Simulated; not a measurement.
# YAl$_{26}$As$_{27}$: field-gradient calculation (part 1 of 4)

- system: YAl$_{26}$As$_{27}$ (defect cell, 54 atoms in the cell)
- method: DFT, PBE, plane waves, PAW, Ueff = 8 eV on Y d, spin-polarised

The structure derives from an entry of the Crystallography Open Database.

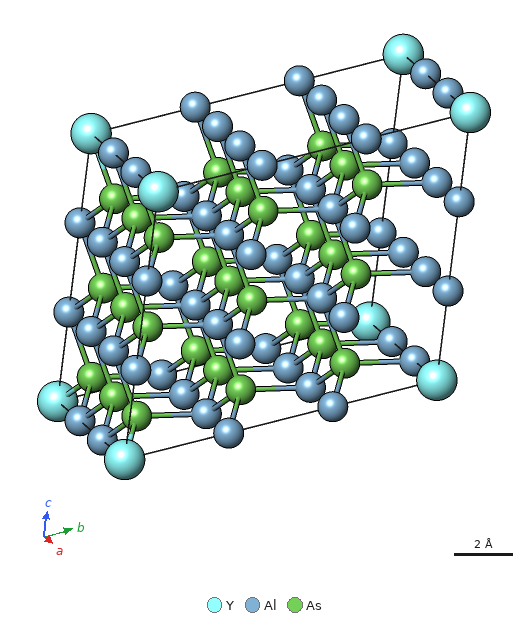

**Figure 1.** The structure as given in the input (ball-and-stick view of the cell of the calculation, seen slightly off an axis). Near neighbours in the crystal (not all of them lie inside the picture): Y has 4 As at 2.45 Å; Al has 4 As at 2.45 Å; As has 3 Al at 2.45 Å and 1 Y at 2.45 Å; As has 4 Al at 2.45 Å.

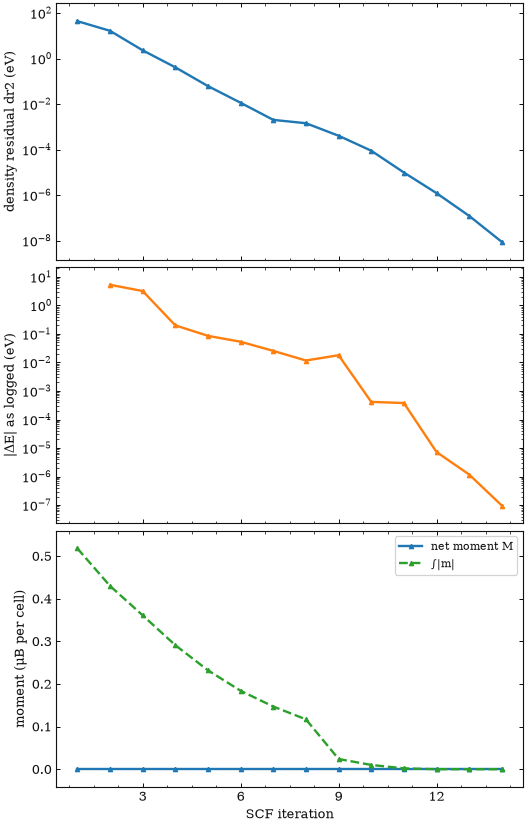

**Figure 2.** Convergence of the self-consistent field: density residual dr2, size of the energy change and magnetic moment against the SCF iteration. The residual falls at every step. The net moment stays at 0.0 μB per cell, and ∫|m| falls to zero.

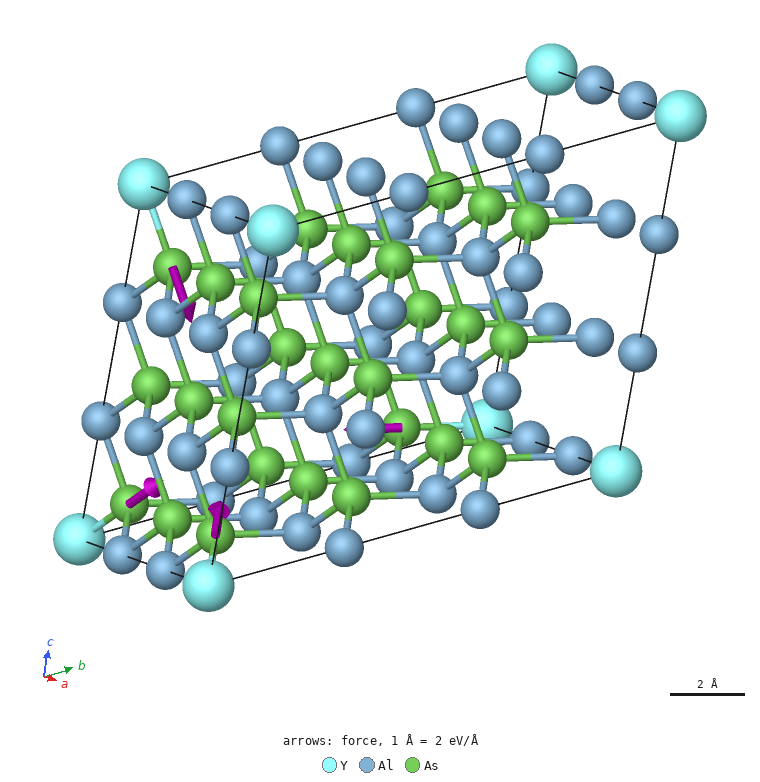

**Figure 3.** Forces on the atoms as pink arrows (ball-and-stick view of the cell of the calculation, seen slightly off an axis); the smallest are left out. The largest act on As28, As30, As34, As46 (3.32 eV/Å). Atoms are counted from 1 in the order of the input and aren't labelled in the picture. The geometry is not a stationary point of this energy.

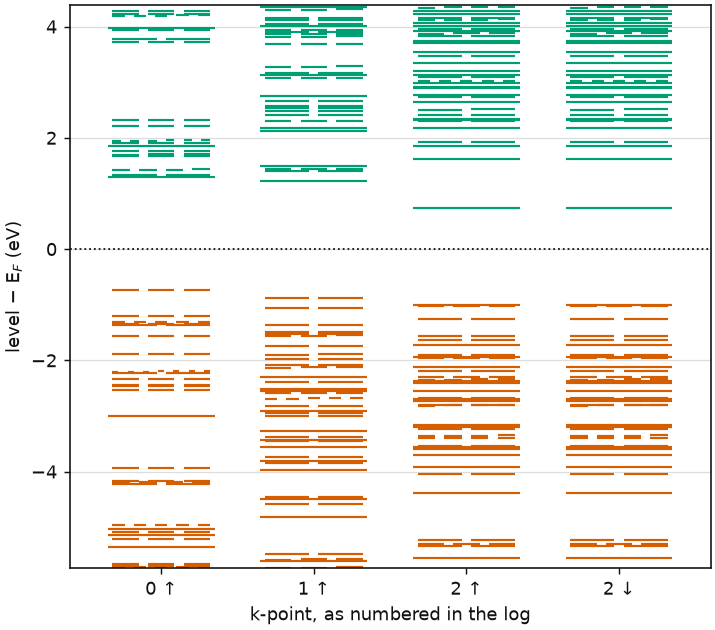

**Figure 4.** Kohn–Sham levels near the Fermi level (dotted) at the few k-points that the log prints; levels within 0.02 eV of each other stand side by side. Among these points the highest filled and lowest empty levels are 1.48 eV apart, which is the gap on the mesh.

The input that produced these results follows, with the program's output.

## Input file
```yaml
crystal:
  lattice:
    - [0.0, 8.4912, 8.4912]
    - [8.4912, 0.0, 8.4912]
    - [8.4912, 8.4912, 0.0]
  atoms:
    - { symbol: "Y", position: [0.0, 0.0, 0.0], spin: 0.2 }
    - { symbol: Al, position: [0.0, 0.0, 0.3333333333], spin: 0.2 }
    - { symbol: Al, position: [0.0, 0.0, 0.6666666667], spin: 0.2 }
    - { symbol: Al, position: [0.0, 0.3333333333, 0.0], spin: 0.2 }
    - { symbol: Al, position: [0.0, 0.3333333333, 0.3333333333], spin: 0.2 }
    - { symbol: Al, position: [0.0, 0.3333333333, 0.6666666667], spin: 0.2 }
    - { symbol: Al, position: [0.0, 0.6666666667, 0.0], spin: 0.2 }
    - { symbol: Al, position: [0.0, 0.6666666667, 0.3333333333], spin: 0.2 }
    - { symbol: Al, position: [0.0, 0.6666666667, 0.6666666667], spin: 0.2 }
    - { symbol: Al, position: [0.3333333333, 0.0, 0.0], spin: 0.2 }
    - { symbol: Al, position: [0.3333333333, 0.0, 0.3333333333], spin: 0.2 }
    - { symbol: Al, position: [0.3333333333, 0.0, 0.6666666667], spin: 0.2 }
    - { symbol: Al, position: [0.3333333333, 0.3333333333, 0.0], spin: 0.2 }
    - { symbol: Al, position: [0.3333333333, 0.3333333333, 0.3333333333], spin: 0.2 }
    - { symbol: Al, position: [0.3333333333, 0.3333333333, 0.6666666667], spin: 0.2 }
    - { symbol: Al, position: [0.3333333333, 0.6666666667, 0.0], spin: 0.2 }
    - { symbol: Al, position: [0.3333333333, 0.6666666667, 0.3333333333], spin: 0.2 }
    - { symbol: Al, position: [0.3333333333, 0.6666666667, 0.6666666667], spin: 0.2 }
    - { symbol: Al, position: [0.6666666667, 0.0, 0.0], spin: 0.2 }
    - { symbol: Al, position: [0.6666666667, 0.0, 0.3333333333], spin: 0.2 }
    - { symbol: Al, position: [0.6666666667, 0.0, 0.6666666667], spin: 0.2 }
    - { symbol: Al, position: [0.6666666667, 0.3333333333, 0.0], spin: 0.2 }
    - { symbol: Al, position: [0.6666666667, 0.3333333333, 0.3333333333], spin: 0.2 }
    - { symbol: Al, position: [0.6666666667, 0.3333333333, 0.6666666667], spin: 0.2 }
    - { symbol: Al, position: [0.6666666667, 0.6666666667, 0.0], spin: 0.2 }
    - { symbol: Al, position: [0.6666666667, 0.6666666667, 0.3333333333], spin: 0.2 }
    - { symbol: Al, position: [0.6666666667, 0.6666666667, 0.6666666667], spin: 0.2 }
    - { symbol: As, position: [0.0833333333, 0.0833333333, 0.0833333333], spin: 0.2 }
    - { symbol: As, position: [0.0833333333, 0.0833333333, 0.4166666667], spin: 0.2 }
    - { symbol: As, position: [0.0833333333, 0.0833333333, 0.75], spin: 0.2 }
    - { symbol: As, position: [0.0833333333, 0.4166666667, 0.0833333333], spin: 0.2 }
    - { symbol: As, position: [0.0833333333, 0.4166666667, 0.4166666667], spin: 0.2 }
    - { symbol: As, position: [0.0833333333, 0.4166666667, 0.75], spin: 0.2 }
    - { symbol: As, position: [0.0833333333, 0.75, 0.0833333333], spin: 0.2 }
    - { symbol: As, position: [0.0833333333, 0.75, 0.4166666667], spin: 0.2 }
    - { symbol: As, position: [0.0833333333, 0.75, 0.75], spin: 0.2 }
    - { symbol: As, position: [0.4166666667, 0.0833333333, 0.0833333333], spin: 0.2 }
    - { symbol: As, position: [0.4166666667, 0.0833333333, 0.4166666667], spin: 0.2 }
    - { symbol: As, position: [0.4166666667, 0.0833333333, 0.75], spin: 0.2 }
    - { symbol: As, position: [0.4166666667, 0.4166666667, 0.0833333333], spin: 0.2 }
    - { symbol: As, position: [0.4166666667, 0.4166666667, 0.4166666667], spin: 0.2 }
    - { symbol: As, position: [0.4166666667, 0.4166666667, 0.75], spin: 0.2 }
    - { symbol: As, position: [0.4166666667, 0.75, 0.0833333333], spin: 0.2 }
    - { symbol: As, position: [0.4166666667, 0.75, 0.4166666667], spin: 0.2 }
    - { symbol: As, position: [0.4166666667, 0.75, 0.75], spin: 0.2 }
    - { symbol: As, position: [0.75, 0.0833333333, 0.0833333333], spin: 0.2 }
    - { symbol: As, position: [0.75, 0.0833333333, 0.4166666667], spin: 0.2 }
    - { symbol: As, position: [0.75, 0.0833333333, 0.75], spin: 0.2 }
    - { symbol: As, position: [0.75, 0.4166666667, 0.0833333333], spin: 0.2 }
    - { symbol: As, position: [0.75, 0.4166666667, 0.4166666667], spin: 0.2 }
    - { symbol: As, position: [0.75, 0.4166666667, 0.75], spin: 0.2 }
    - { symbol: As, position: [0.75, 0.75, 0.0833333333], spin: 0.2 }
    - { symbol: As, position: [0.75, 0.75, 0.4166666667], spin: 0.2 }
    - { symbol: As, position: [0.75, 0.75, 0.75], spin: 0.2 }
kpoints:
  mp_grid: { grid: [2, 2, 2] }
scf:
  occupations: { method: fermi_dirac, width: 0.01 }
hamiltonian:
  xc: pbe
  pseudopotentials: { kind: paw }
  hubbard: { sites: [{ species: "Y", l: d, u_eff: 8.0 }], double_counting: amf }
output:
  forces: true
  stress: true
  populations: true
  efg:
    quadrupole_moments_barn: { Al: 0.1466, As: 0.311 }
    contact_densities: true
magnetization:
  spin_polarized: true
```

Run as:
```bash
dft run input.yaml --threads 4 --pin off --max-ram 8192MiB --backend cpu --events-out ev --progress --plain --runs-dir out
```

## Output
```
Y: projections on atomic orbitals take those of the free atom [Ar 3d10] 4s2 4p6 4d1 5s2, of charge +0.00 (hamiltonian.pseudopotentials.projection_atoms); the dataset's partial waves leave at most 3.7e-6 of an orbital's norm unspanned inside its sphere
Al: projections on atomic orbitals take those of the free atom [Ne] 3s2 3p1, of charge +0.00 (hamiltonian.pseudopotentials.projection_atoms); the dataset's partial waves leave at most 3.3e-8 of an orbital's norm unspanned inside its sphere
As: projections on atomic orbitals take those of the free atom [Ar] 3d10 4s2 4p3, of charge +0.00 (hamiltonian.pseudopotentials.projection_atoms); the dataset's partial waves leave at most 1.7e-6 of an orbital's norm unspanned inside its sphere
Y: output.efg is read without spin–orbit coupling, which moves field gradients at and beside such atoms by some per cent and up to a factor of two; PAW files take it under magnetization.noncollinear and magnetization.spin_orbit
Engine: dft, x86_64-unknown-linux-gnu
Pseudopotentials: kind: paw
Pseudopotential: Y, paw, valence charge 11, recommended cutoff 420 eV (normal), Y.paw
Pseudopotential: Al, paw, valence charge 3, recommended cutoff 420 eV (normal), Al.paw
Pseudopotential: As, paw, valence charge 15, recommended cutoff 420 eV (normal), As.paw
Functional definition: PBE
  parameter kappa = 0.804
  parameter beta = 0.06672455060314922
  exchange = pbe_x(kappa = kappa, mu = beta*pi^2/3)
  correlation = pbe_c(beta = beta)
Crystal: 54 atoms, lattice volume = 1224.439 Å³
Basis set: ecut = 420 eV, 23973 PW (Γ), exchange–correlation on 162×162×162 points (8 copies of the dense FFT grid, shifted against one another)
Bands: 307, of which v1, the nominal top of the filled ones, is band 247 counted from 1 (246 counted from 0)
Symmetry: 24 space group operations
Space group: F-43m (ITA 216), of the structure as read, at distance tolerance 1.1e-4 Å
Magnetic group: BNS 216.74 (UNI 1576), of the structure as read, at distance tolerance 1.1e-4 Å
k-points: 3 of 8
Non-local potential: Y, projectors of the file, l = 0: 3, l = 1: 2, l = 2: 2, l = 3: 1
Non-local potential: Al, projectors of the file, l = 0: 2, l = 1: 2, l = 2: 1
Non-local potential: As, projectors of the file, l = 0: 2, l = 1: 2, l = 2: 3, l = 3: 1
PAW form: soft (Blöchl's): semilocal exchange-correlation on the pseudo side does not see the compensation charge
PAW one-centre angular grid: Y, 590 points (default); XC on 64 Gauss nodes
PAW one-centre angular grid: Al, 110 points (default); XC on 64 Gauss nodes
PAW one-centre angular grid: As, 590 points (default); XC on 64 Gauss nodes
Initial density: superposition of atomic densities (chi_scale 0.1, normalization cell, long waves kept (reshape's long-wave potential 0.13 eV rms))
Starting moments: Σ|m| = 10.8 μB on 54 of 54 sites
Initial wavefunctions: pseudopotential atomic-orbital guess
Functional: x = pbe(κ = 0.804, μ = 0.2195149727645171), c = pbe(β = 0.06672455060314922)
```

Time and hardware: a run of the calculation behind this (54 atoms in its input) took 73 s of wall time on 4 threads of AMD EPYC 7B13 (Zen 3), with a peak memory of 7 GiB. The host was shared, and the program was a development build.
